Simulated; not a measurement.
**C₂H₅FOSi: a few steps of dynamics**

What does C₂H₅FOSi do in its first 25 fs with a Langevin thermostat, with the temperature set to 1500 K?

Program: an electronic-structure code, Gaussian basis. Level of theory: BLYP/def2-SVP with D4 dispersion. These are calculated values, not measurements.

**1. Structure used throughout**

The structure was relaxed beforehand with PBE0-D4 in a triple-zeta def2 set.

10 atoms, charge 0, spin multiplicity 1.

Atoms are counted from 1 here; the program's logs count them from 0.

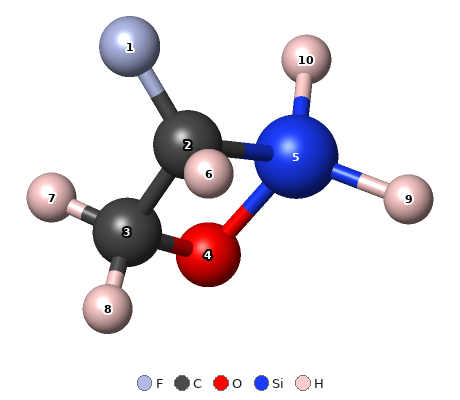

The geometry (fluorine light blue, carbon dark grey, oxygen red, silicon blue, hydrogen pink); atoms are numbered from 1 in the order of the file.

**2. Dynamics**

in.yaml reads:

```yaml
crystal:
  periodic: [false, false, false]
  atoms:
    - {symbol: F, position_ang: [-1.820442, -0.327824, -0.810927]}
    - {symbol: C, position_ang: [-0.876057, -0.083056, 0.166904]}
    - {symbol: C, position_ang: [0.290658, -1.089798, 0.153307]}
    - {symbol: O, position_ang: [1.429882, -0.216350, -0.011946]}
    - {symbol: Si, position_ang: [0.510319, 1.162132, -0.206804]}
    - {symbol: H, position_ang: [-1.390485, -0.023790, 1.127827]}
    - {symbol: H, position_ang: [0.197314, -1.773360, -0.695478]}
    - {symbol: H, position_ang: [0.400793, -1.665085, 1.076040]}
    - {symbol: H, position_ang: [0.820808, 2.228653, 0.780427]}
    - {symbol: H, position_ang: [0.520210, 1.737278, -1.576348]}
basis:
  gaussian: {orbitals: def2-SVP}
hamiltonian: {xc: {name: BLYP}, dispersion: d4}
md: {timestep: 0.5 fs, n_steps: 50, ensemble: nvt_langevin, temperature: 1500, initial_velocities: maxwell_boltzmann, friction: 0.01, seed: 366}
```

Launch:

```
> dft run in.yaml --threads 4 --pin off --events-out ev --progress --plain --max-ram 10444MiB
```

The log of the run:

```text
Functional definition: BLYP
  name "BLYP"
  cite "Becke, Phys. Rev. A 38, 3098 (1988) doi:10.1103/PhysRevA.38.3098"
  cite "Lee, Yang & Parr, Phys. Rev. B 37, 785 (1988) doi:10.1103/PhysRevB.37.785"
  parameter beta = 0.0042
  parameter a = 0.04918
  parameter b = 0.132
  parameter c = 0.2533
  parameter d = 0.349
  exchange = b88_x(beta = beta)
  correlation = lyp_c(a = a, b = b, c = c, d = d)
1093 factors; their error is unknown
mean field evaluation 1: about -14779.4066 eV, gradient 5.8e1 eV
mean field evaluation 2: about -14753.6240 eV, gradient 1.2e2 eV
mean field evaluation 4: about -14786.6231 eV, gradient 1.0e1 eV
mean field evaluation 8: about -14786.8324 eV, gradient 1.7e-1 eV
mean field evaluation 16: about -14786.7545 eV, gradient 2.2e-4 eV
mean field -14786.75447315 eV, -543.4032040660 hartree, gradient 9.6e-6 eV, S^2 0.000000; 0 other end points of the search recorded, 0 dependent functions left out
the calculation of the forces begins
reference -14786.75476867 eV, -543.4032149261 hartree; 24, 24 occupied and 75, 75 virtual orbitals, 1093 factors
md step     0: t =     0.00 fs  T =  1350.0 K  F+E_penalty+E_count = -14787.19667471 eV  E_kin = 1.745010 eV  (29 SCF iters)
these checks for a lower state are left out or cut short: starts, cluster_reference, orbital_swaps, neighbouring_geometries, increment
1093 factors; their error is unknown
mean field -14786.68146377 eV, -543.4005210207 hartree, gradient 2.4e-5 eV, S^2 0.000000; 0 other end points of the search recorded, 0 dependent functions left out
the calculation of the forces begins
reference -14786.68175965 eV, -543.4005318941 hartree; 24, 24 occupied and 75, 75 virtual orbitals, 1093 factors
md step     1: t =     0.50 fs  T =  1261.0 K  F+E_penalty+E_count = -14787.12394919 eV  E_kin = 1.629940 eV  (31 SCF iters, 3 dispersion substeps)
these checks for a lower state are left out or cut short: starts, cluster_reference, orbital_swaps, neighbouring_geometries, increment
1093 factors; their error is unknown
mean field evaluation 32: about -14786.5176 eV, gradient 2.3e-5 eV
mean field -14786.51755300 eV, -543.3944974111 hartree, gradient 2.3e-5 eV, S^2 0.000000; 0 other end points of the search recorded, 0 dependent functions left out
the calculation of the forces begins
reference -14786.51784934 eV, -543.3945083014 hartree; 24, 24 occupied and 75, 75 virtual orbitals, 1093 factors
md step     2: t =     1.00 fs  T =  1179.1 K  F+E_penalty+E_count = -14786.96032425 eV  E_kin = 1.524150 eV  (30 SCF iters, 3 dispersion substeps)
[... from here on, the SCF cycles and remarks between the steps are left out ...]
md step     3: t =     1.50 fs  T =  1028.5 K  F+E_penalty+E_count = -14786.76499776 eV  E_kin = 1.329456 eV  (31 SCF iters, 3 dispersion substeps)
md step     4: t =     2.00 fs  T =   909.1 K  F+E_penalty+E_count = -14786.61444624 eV  E_kin = 1.175105 eV  (31 SCF iters, 3 dispersion substeps)
md step     5: t =     2.50 fs  T =   774.2 K  F+E_penalty+E_count = -14786.55506121 eV  E_kin = 1.000668 eV  (31 SCF iters, 3 dispersion substeps)
md step     6: t =     3.00 fs  T =   735.5 K  F+E_penalty+E_count = -14786.58502549 eV  E_kin = 0.950715 eV  (31 SCF iters, 3 dispersion substeps)
md step     7: t =     3.50 fs  T =   756.6 K  F+E_penalty+E_count = -14786.63354315 eV  E_kin = 0.977919 eV  (31 SCF iters, 3 dispersion substeps)
md step     8: t =     4.00 fs  T =   776.1 K  F+E_penalty+E_count = -14786.64551033 eV  E_kin = 1.003151 eV  (31 SCF iters, 3 dispersion substeps)
md step     9: t =     4.50 fs  T =   755.3 K  F+E_penalty+E_count = -14786.61171336 eV  E_kin = 0.976340 eV  (31 SCF iters, 3 dispersion substeps)
md step    10: t =     5.00 fs  T =   746.3 K  F+E_penalty+E_count = -14786.54030951 eV  E_kin = 0.964618 eV  (31 SCF iters, 3 dispersion substeps)
md step    11: t =     5.50 fs  T =   743.7 K  F+E_penalty+E_count = -14786.44217899 eV  E_kin = 0.961352 eV  (31 SCF iters, 3 dispersion substeps)
md step    12: t =     6.00 fs  T =   672.6 K  F+E_penalty+E_count = -14786.33950336 eV  E_kin = 0.869390 eV  (31 SCF iters, 3 dispersion substeps)
md step    13: t =     6.50 fs  T =   644.2 K  F+E_penalty+E_count = -14786.25317703 eV  E_kin = 0.832708 eV  (32 SCF iters, 3 dispersion substeps)
md step    14: t =     7.00 fs  T =   585.0 K  F+E_penalty+E_count = -14786.18856835 eV  E_kin = 0.756119 eV  (32 SCF iters, 3 dispersion substeps)
md step    15: t =     7.50 fs  T =   561.8 K  F+E_penalty+E_count = -14786.14653934 eV  E_kin = 0.726172 eV  (32 SCF iters, 3 dispersion substeps)
md step    16: t =     8.00 fs  T =   581.4 K  F+E_penalty+E_count = -14786.12975789 eV  E_kin = 0.751563 eV  (32 SCF iters, 3 dispersion substeps)
md step    17: t =     8.50 fs  T =   582.1 K  F+E_penalty+E_count = -14786.14883792 eV  E_kin = 0.752442 eV  (32 SCF iters, 3 dispersion substeps)
md step    18: t =     9.00 fs  T =   637.6 K  F+E_penalty+E_count = -14786.21245657 eV  E_kin = 0.824206 eV  (31 SCF iters, 3 dispersion substeps)
md step    19: t =     9.50 fs  T =   689.5 K  F+E_penalty+E_count = -14786.31138962 eV  E_kin = 0.891227 eV  (32 SCF iters, 3 dispersion substeps)
md step    20: t =    10.00 fs  T =   824.4 K  F+E_penalty+E_count = -14786.43210064 eV  E_kin = 1.065595 eV  (32 SCF iters, 3 dispersion substeps)
md step    21: t =    10.50 fs  T =   977.3 K  F+E_penalty+E_count = -14786.56735441 eV  E_kin = 1.263318 eV  (32 SCF iters, 3 dispersion substeps)
md step    22: t =    11.00 fs  T =  1082.9 K  F+E_penalty+E_count = -14786.70028540 eV  E_kin = 1.399799 eV  (32 SCF iters, 3 dispersion substeps)
md step    23: t =    11.50 fs  T =  1166.4 K  F+E_penalty+E_count = -14786.80503073 eV  E_kin = 1.507654 eV  (32 SCF iters, 3 dispersion substeps)
md step    24: t =    12.00 fs  T =  1239.3 K  F+E_penalty+E_count = -14786.85292193 eV  E_kin = 1.601950 eV  (31 SCF iters, 3 dispersion substeps)
md step    25: t =    12.50 fs  T =  1247.1 K  F+E_penalty+E_count = -14786.82805310 eV  E_kin = 1.611989 eV  (32 SCF iters, 3 dispersion substeps)
md step    26: t =    13.00 fs  T =  1127.3 K  F+E_penalty+E_count = -14786.73291315 eV  E_kin = 1.457199 eV  (32 SCF iters, 3 dispersion substeps)
md step    27: t =    13.50 fs  T =   992.7 K  F+E_penalty+E_count = -14786.59637137 eV  E_kin = 1.283218 eV  (31 SCF iters, 3 dispersion substeps)
md step    28: t =    14.00 fs  T =   966.2 K  F+E_penalty+E_count = -14786.47442057 eV  E_kin = 1.248934 eV  (32 SCF iters, 3 dispersion substeps)
md step    29: t =    14.50 fs  T =   927.4 K  F+E_penalty+E_count = -14786.43228358 eV  E_kin = 1.198793 eV  (32 SCF iters, 3 dispersion substeps)
md step    30: t =    15.00 fs  T =   959.4 K  F+E_penalty+E_count = -14786.48481683 eV  E_kin = 1.240103 eV  (32 SCF iters, 3 dispersion substeps)
md step    31: t =    15.50 fs  T =   948.1 K  F+E_penalty+E_count = -14786.57334929 eV  E_kin = 1.225547 eV  (32 SCF iters, 3 dispersion substeps)
md step    32: t =    16.00 fs  T =   993.8 K  F+E_penalty+E_count = -14786.64130360 eV  E_kin = 1.284535 eV  (32 SCF iters, 3 dispersion substeps)
md step    33: t =    16.50 fs  T =   944.9 K  F+E_penalty+E_count = -14786.64871008 eV  E_kin = 1.221417 eV  (31 SCF iters, 3 dispersion substeps)
md step    34: t =    17.00 fs  T =   895.7 K  F+E_penalty+E_count = -14786.58650674 eV  E_kin = 1.157810 eV  (32 SCF iters, 3 dispersion substeps)
md step    35: t =    17.50 fs  T =   818.9 K  F+E_penalty+E_count = -14786.47468478 eV  E_kin = 1.058532 eV  (32 SCF iters, 3 dispersion substeps)
md step    36: t =    18.00 fs  T =   715.9 K  F+E_penalty+E_count = -14786.34225117 eV  E_kin = 0.925400 eV  (32 SCF iters, 3 dispersion substeps)
md step    37: t =    18.50 fs  T =   644.5 K  F+E_penalty+E_count = -14786.20569217 eV  E_kin = 0.833090 eV  (33 SCF iters, 3 dispersion substeps)
md step    38: t =    19.00 fs  T =   570.9 K  F+E_penalty+E_count = -14786.07954173 eV  E_kin = 0.737959 eV  (30 SCF iters, 3 dispersion substeps)
md step    39: t =    19.50 fs  T =   485.9 K  F+E_penalty+E_count = -14785.97611442 eV  E_kin = 0.628072 eV  (33 SCF iters, 3 dispersion substeps)
md step    40: t =    20.00 fs  T =   407.9 K  F+E_penalty+E_count = -14785.90109480 eV  E_kin = 0.527228 eV  (33 SCF iters, 3 dispersion substeps)
md step    41: t =    20.50 fs  T =   406.4 K  F+E_penalty+E_count = -14785.85865244 eV  E_kin = 0.525250 eV  (33 SCF iters, 3 dispersion substeps)
md step    42: t =    21.00 fs  T =   439.6 K  F+E_penalty+E_count = -14785.84932281 eV  E_kin = 0.568246 eV  (33 SCF iters, 3 dispersion substeps)
md step    43: t =    21.50 fs  T =   492.8 K  F+E_penalty+E_count = -14785.88824959 eV  E_kin = 0.637016 eV  (33 SCF iters, 3 dispersion substeps)
md step    44: t =    22.00 fs  T =   526.7 K  F+E_penalty+E_count = -14785.96870369 eV  E_kin = 0.680758 eV  (33 SCF iters, 3 dispersion substeps)
md step    45: t =    22.50 fs  T =   563.5 K  F+E_penalty+E_count = -14786.06221861 eV  E_kin = 0.728399 eV  (33 SCF iters, 3 dispersion substeps)
md step    46: t =    23.00 fs  T =   695.1 K  F+E_penalty+E_count = -14786.16413859 eV  E_kin = 0.898455 eV  (33 SCF iters, 3 dispersion substeps)
md step    47: t =    23.50 fs  T =   764.0 K  F+E_penalty+E_count = -14786.25945698 eV  E_kin = 0.987589 eV  (33 SCF iters, 3 dispersion substeps)
md step    48: t =    24.00 fs  T =   753.7 K  F+E_penalty+E_count = -14786.31150987 eV  E_kin = 0.974190 eV  (33 SCF iters, 3 dispersion substeps)
md step    49: t =    24.50 fs  T =   786.2 K  F+E_penalty+E_count = -14786.29625087 eV  E_kin = 1.016287 eV  (33 SCF iters, 3 dispersion substeps)
these checks for a lower state are left out or cut short: starts, cluster_reference, orbital_swaps, neighbouring_geometries, increment
1093 factors; their error is unknown
mean field -14785.78565850 eV, -543.3676007843 hartree, gradient 1.1e-5 eV, S^2 0.000000; 0 other end points of the search recorded, 0 dependent functions left out
the calculation of the forces begins
reference -14785.78595974 eV, -543.3676118548 hartree; 24, 24 occupied and 75, 75 virtual orbitals, 1093 factors
1093 factors; their error is unknown
mean field evaluation 416: about -14723.3014 eV, gradient 1.6e2 eV
mean field -14785.78565850 eV, -543.3676007843 hartree, gradient 2.1e-5 eV, S^2 0.000000; 1 other end points of the search recorded, 0 dependent functions left out
the calculation of the forces begins
reference -14785.78595974 eV, -543.3676118548 hartree; 24, 24 occupied and 75, 75 virtual orbitals, 1093 factors
md step    50: t =    25.00 fs  T =   714.0 K  F+E_penalty+E_count = -14786.21197178 eV  E_kin = 0.922899 eV  (30 SCF iters, 3 dispersion substeps)
Total energy: -14786.21227302 eV, -543.3832785789 hartree
Atom 0 at    -2.043773    -0.285349    -0.572654 Å, force     1.069671     0.423649     0.340437 eV/Å
Atom 1 at    -0.899071     0.048297     0.209684 Å, force     0.086433    -1.743682    -0.682843 eV/Å
Atom 2 at     0.282671    -1.199145     0.176872 Å, force    -1.323382     4.130985    -2.606055 eV/Å
Atom 3 at     1.514267    -0.398303    -0.136228 Å, force    -2.272680     1.434327    -0.837075 eV/Å
Atom 4 at     0.576837     1.201366    -0.308204 Å, force     1.585165    -1.357050     1.230210 eV/Å
Atom 5 at    -1.307601     0.345040     1.215237 Å, force     0.462339    -0.330262    -0.202474 eV/Å
Atom 6 at    -0.082517    -2.012807    -0.478487 Å, force     0.405842     0.211603    -0.688400 eV/Å
Atom 7 at     0.479969    -1.559698     1.089706 Å, force     0.393838    -1.857540     4.279240 eV/Å
Atom 8 at     0.806300     2.200410     0.869836 Å, force    -0.057242    -0.636357    -0.498172 eV/Å
Atom 9 at     1.004036     2.017819    -1.490199 Å, force    -0.349983    -0.275674    -0.334869 eV/Å
Dipole moment:    -0.138324     0.142341     0.133236 e Å
```

It took 24 s on 4 threads of Intel Xeon 6975P-C, shared host.

**3. Frames and traces**

One row in 4; energies are counted from the first frame:

| time (fs) | T (K) | potential (meV) | C3–H8 (Å) |
| --- | --- | --- | --- |
| 0.0 | 1350 | 0.0 | 1.093 |
| 2.0 | 909 | 582.2 | 0.970 |
| 4.0 | 776 | 551.2 | 1.066 |
| 6.0 | 673 | 857.2 | 1.235 |
| 8.0 | 581 | 1066.9 | 1.326 |
| 10.0 | 824 | 764.6 | 1.288 |
| 12.0 | 1239 | 343.8 | 1.119 |
| 14.0 | 966 | 722.3 | 0.981 |
| 16.0 | 994 | 555.4 | 1.058 |
| 18.0 | 716 | 854.4 | 1.224 |
| 20.0 | 408 | 1295.6 | 1.298 |
| 22.0 | 527 | 1228.0 | 1.251 |
| 24.0 | 754 | 885.2 | 1.087 |

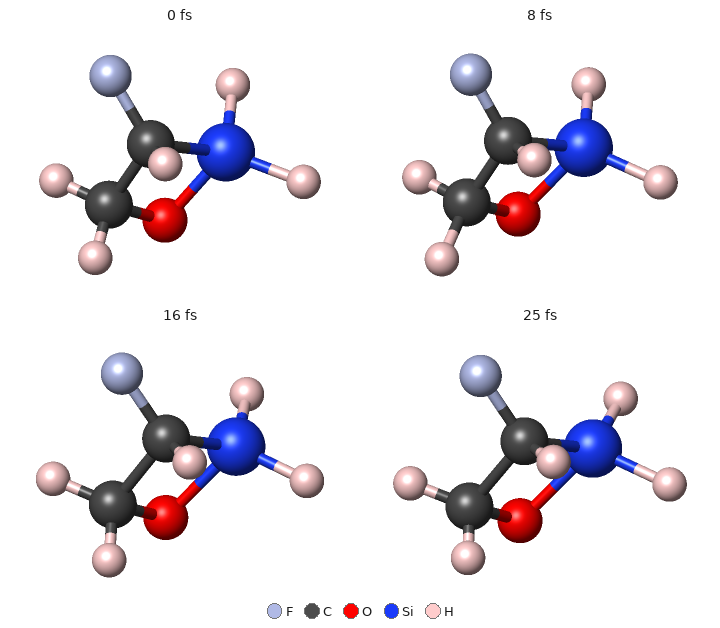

Four frames; sticks are those of the first frame.

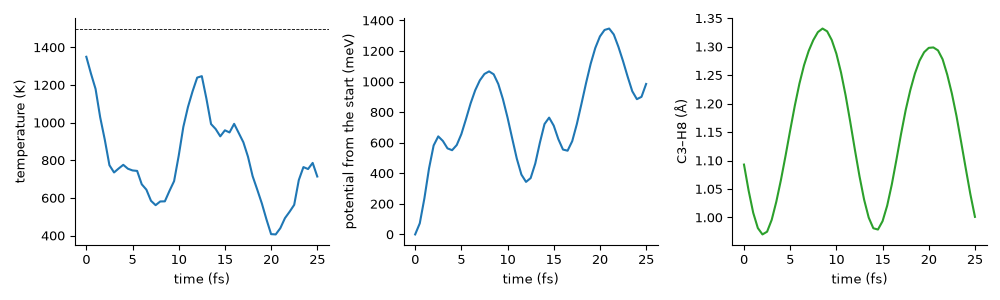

Temperature (the set value dashed), potential energy and the bond that swings most.

Positions (Å) and forces (eV/Å) at 25.0 fs:

```xyz
10

F    -2.044   -0.285   -0.573    1.070    0.424    0.340
C    -0.899    0.048    0.210    0.086   -1.744   -0.683
C     0.283   -1.199    0.177   -1.323    4.131   -2.606
O     1.514   -0.398   -0.136   -2.273    1.434   -0.837
Si    0.577    1.201   -0.308    1.585   -1.357    1.230
H    -1.308    0.345    1.215    0.462   -0.330   -0.202
H    -0.083   -2.013   -0.478    0.406    0.212   -0.688
H     0.480   -1.560    1.090    0.394   -1.858    4.279
H     0.806    2.200    0.870   -0.057   -0.636   -0.498
H     1.004    2.018   -1.490   -0.350   -0.276   -0.335
```

**4. Outcome**

| quantity | value |
| --- | --- |
| length | 50 steps of 0.5 fs |
| temperature, first and last frame | 1350, 714 K |
| temperature, second half | mean 761 K, from 406 to 1247 K |
| swing of the potential | 1347 meV |
| range of C3–H8 | 0.970 to 1.332 Å |

The temperature starts at 1350 K and ranges from 406 to 1350 K; in so small a system it swings widely. C3–H8 swings most, by 0.36 Å; no bond breaks. A run of 25 fs gives no averages.
